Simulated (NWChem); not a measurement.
# CH3N (methanimine) at M06-2X/def2-SVP

What is the vertical ionisation energy of CH3N (methanimine) at M06-2X/def2-SVP? 

Program for the calculation: NWChem 7.3.0.

**The experiment to reproduce.**

NIST CCCBDB quotes, for the gas: dipole moment 2 D.

The results are compared with them further down.

## Step 1: The molecule

CH3N: 5 atoms, total charge 0, spin state singlet. As SMILES, `C=N`. The shape is that of a PBE0-D4/def2-TZVP optimisation.

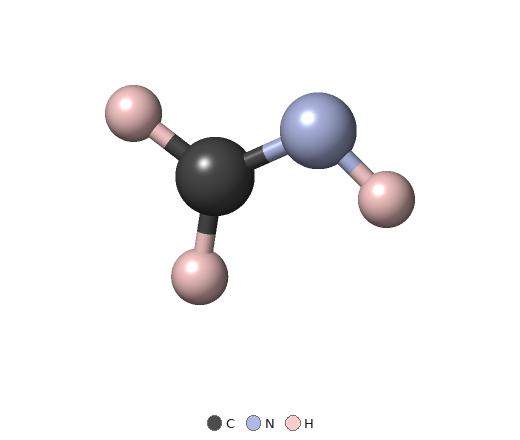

The structure, seen from a chosen angle (carbon dark grey, nitrogen light blue, hydrogen pink).

## Step 2: The energy at M06-2X/def2-SVP

Input file ch3n.nw:

```
start ch3n
memory 2200 mb

geometry units angstroms noautosym nocenter noautoz
   C       -0.037200      -0.386500       0.038000
   N        0.623200       0.654300      -0.225900
   H       -1.090200      -0.400600       0.342700
   H        0.457500      -1.356900      -0.036200
   H        0.046700       1.489800      -0.118600
end

basis spherical bse
   C library def2-SVP
   N library def2-SVP
   H library def2-SVP
end

dft
   xc m06-2x
   mult 1
   grid coarse
   convergence energy 1e-08
   iterations 100
   mulliken
   noprint "final vectors analysis"
end

task dft energy
```

On the command line:

```sh
$ nwchem ch3n.nw > ch3n.out
```

Log:

```text
[...]
          Wavefunction type:  closed shell.
          No. of atoms     :     5
          No. of electrons :    16
[...]
          Charge           :     0
          Spin multiplicity:     1
[...]
          AO basis - number of functions:    43
[...]
              XC Information
              --------------
                       M06-2X Method XC Functional
                     Hartree-Fock (Exact) Exchange  0.540
                        M06-2X Exchange Functional  1.000
                      M06-2X Correlation Potential  1.000
[...]
 d= 0,ls=0.0,diis     1    -94.4670684870 -1.28D+02  1.55D-02  2.65D-01     0.2
[...]
 d= 0,ls=0.0,diis     8    -94.5055282488  1.94D-09  4.56D-06  1.22D-07     0.9
         Total DFT energy =      -94.505528248767
      One electron energy =     -192.144107544797
           Coulomb energy =       77.933085941039
    Exchange-Corr. energy =      -13.346426224398
 Nuclear repulsion energy =       33.051919579389
[...]
      Total Density - Mulliken Population Analysis
     ---------------------------------------------
    Atom       Charge   Shell Charges
 -----------   ------   -------------------------------------------------------
    1 C    6     6.04   1.99  0.90  0.26  2.02  0.82  0.05
    2 N    7     7.19   1.99  1.03  0.56  2.32  1.27  0.03
    3 H    1     0.95   0.75  0.18  0.02
    4 H    1     0.94   0.75  0.16  0.02
    5 H    1     0.88   0.73  0.11  0.04
[...]
```

Run time: 1.4 s. Hardware: 1 thread of Intel Xeon 6975P-C (Granite Rapids), shared host; peak memory 0.11 GiB.

## Step 3: The doublet cation at the same level

Input file geom.nw:

```
echo
start geom
memory stack 880 mb heap 220 mb global 1100 mb
charge 1
geometry noautosym nocenter noautoz
   C       -0.037200      -0.386500       0.038000
   N        0.623200       0.654300      -0.225900
   H       -1.090200      -0.400600       0.342700
   H        0.457500      -1.356900      -0.036200
   H        0.046700       1.489800      -0.118600
end
basis spherical bse
   * library def2-SVP
end
dft
   xc m06-2x
   mult 2
   grid coarse
   convergence energy 1e-08
   iterations 100
   mulliken
   noprint "final vectors analysis"
end
task dft
```

On the command line:

```sh
$ nwchem geom.nw > geom.out
```

Log:

```text
[...]
          Wavefunction type:  spin polarized.
          No. of atoms     :     5
          No. of electrons :    15
[...]
          Charge           :     1
          Spin multiplicity:     2
[...]
          AO basis - number of functions:    43
[...]
              XC Information
              --------------
                       M06-2X Method XC Functional
                     Hartree-Fock (Exact) Exchange  0.540
                        M06-2X Exchange Functional  1.000
                      M06-2X Correlation Potential  1.000
[...]
 d= 0,ls=0.0,diis     1    -93.9766792697 -1.27D+02  1.29D-02  2.49D-01     0.2
[...]
 d= 0,ls=0.0,diis    13    -94.1169514157 -3.31D-09  4.08D-07  1.41D-10     2.1
[...]
         Total DFT energy =      -94.116951415675
      One electron energy =     -186.538150502363
           Coulomb energy =       72.362497739484
    Exchange-Corr. energy =      -12.993218232185
 Nuclear repulsion energy =       33.051919579389
[...]
      Total Density - Mulliken Population Analysis
     ---------------------------------------------
    Atom       Charge   Shell Charges
 -----------   ------   -------------------------------------------------------
    1 C    6     5.89   1.99  0.95  0.25  1.99  0.67  0.04
    2 N    7     6.85   1.99  1.05  0.42  2.30  1.07  0.02
    3 H    1     0.76   0.68  0.06  0.02
    4 H    1     0.78   0.69  0.06  0.02
    5 H    1     0.73   0.64  0.04  0.05
[...]
      <S2> =      0.7658 (Exact =     0.7500)
[...]
```

Run time: 2.6 s. Hardware: 1 thread of Intel Xeon 6975P-C (Granite Rapids), shared host; peak memory 0.1 GiB.

## Step 4: What came out

Level: M06-2X/def2-SVP.

```
                                          quantity         value
                        singlet CH3N: total energy  -94.50553 Eh
                       singlet CH3N: dipole moment        1.96 D
                      doublet cation: total energy  -94.11695 Eh
                              doublet cation: ⟨S²⟩         0.766
vertical ionisation energy (to the doublet cation)     10.574 eV
```

What this shows: The vertical ionisation energy comes to 10.57 eV (1020 kJ/mol). At M06-2X/def2-SVP: Experiment gives 2.00 D for the dipole moment (NIST CCCBDB), so the computed value is 0.04 D (2.2 %) too low. Mulliken charges (doublet cation) run from +0.11 on C1 to +0.27 on H5; they depend strongly on the basis.
